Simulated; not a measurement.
System: Cr2CdS4, space group Fd-3m.

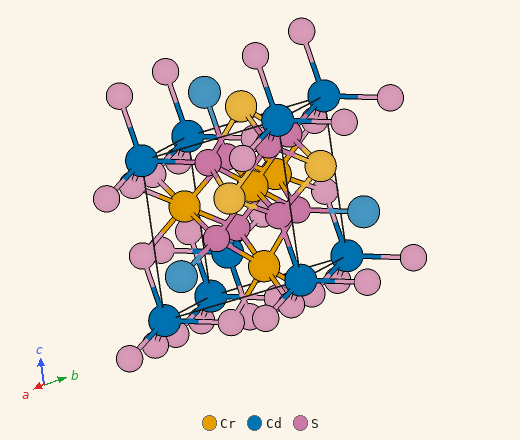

The structure (chromium orange, cadmium blue, sulfur pink). Some periodic images of atoms are drawn too.

Symmetry: Fd-3m, No. 227, cubic system. The conventional cell has a = 10.217 Å, b = 10.217 Å, c = 10.217 Å, α = 90.00°, β = 90.00°, γ = 90.00°. Nearest to Cr lie 6 S at 2.42 Å. Nearest to Cd lie 4 S at 2.47 Å. S has 3 Cr at 2.42 Å and 1 Cd at 2.47 Å nearest. Farther neighbours and most contacts between anions are not listed.

```xyz
14
Lattice="0.0000 5.1087 5.1087 5.1087 0.0000 5.1087 5.1087 5.1087 0.0000" Properties=species:S:1:pos:R:3 pbc="T T T"
Cr    6.3859    6.3859    6.3859
Cr    6.3859    3.8315    3.8315
Cr    3.8315    3.8315    6.3859
Cr    3.8315    6.3859    3.8315
Cd    0.0000    0.0000    0.0000
Cd    2.5543    2.5543    2.5543
S     3.9776    3.9776    3.9776
S     8.7941    6.5320    6.5320
S     6.2398    6.2398    3.9776
S     6.5320    8.7941    6.5320
S     3.9776    6.2398    6.2398
S     8.7941    8.7941    8.7941
S     6.2398    3.9776    6.2398
S     6.5320    6.5320    8.7941
```

Level of theory: PBE with U = 3.5 eV on Cr d; plane-wave spin-polarised DFT, collinear, default PAW files, self-consistent single point. Run with cutoff 420 eV, 6×6×6 k-mesh, Fermi-Dirac occupations, smearing width 0.1 eV, initial order ferro ++++, supercell matrix ([1, 0, 0], [0, 1, 0], [0, 0, 1]), start orbitals atoms, starting moments on Cr, summing to 12 μB. The run is spin-polarised. Functional: PBE with U = 3.5 eV on Cr d. The cell is a database entry; whether it is the phase that this substance takes at low temperature was not checked, so the results belong to this structure alone.

Q: Predict the site moment.

The site moments add up to 10.61 μB, near the cell's 12.00 μB; the rest lies between the atoms. Symmetry leaves 3 kinds of site among the 14 atoms, and equivalent atoms carry values of equal size. Of the site moment by atom, the largest in size is 2.94 μB, on Cr1.

Site moment by atom:

```
atom  site moment (μB)
 Cr1              2.94
 Cr2              2.94
 Cr3              2.94
 Cr4              2.94
 Cd5              0.00
 Cd6              0.00
  S7             -0.14
  S8             -0.14
  S9             -0.14
 S10             -0.14
 S11             -0.14
 S12             -0.14
 S13             -0.14
 S14             -0.14
```

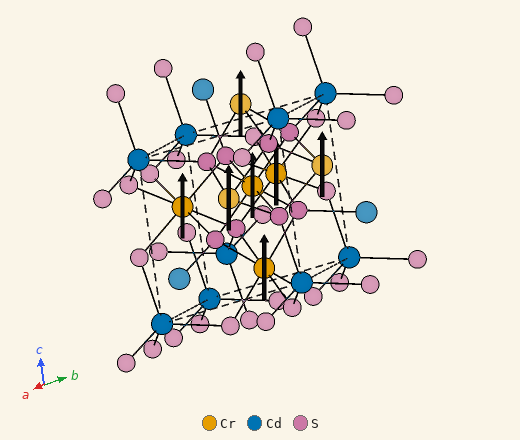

Site moment as arrows, the longest 2.94 μB. Up and down stand for the sign. Arrows give size and sign along the axis of quantisation, drawn up and down the page.

Run time: 10 s on 8 threads of Arm Neoverse V2, shared host (SCF, PBE+U, spin-polarised, Cr2CdS4, 14 atoms, k-mesh 6×6×6, cutoff 420 eV).

[Logs and program files are shortened in this print: banners, set-up blocks, solver, clock and traceback lines can be left out without a mark of their own.]

[Logs are printed without paths, hosts, clocks, repeated set-up lines and the standing remarks that a program may print on its own settings, such as how far it seeks lower states.]

[Hosts, paths, dates, database ids (printed as entryN), source tags and the programs' standing remarks are cut or masked in the printed files.]

[Where a cell is said to come from a database of computed structures, the database is the Materials Project.]
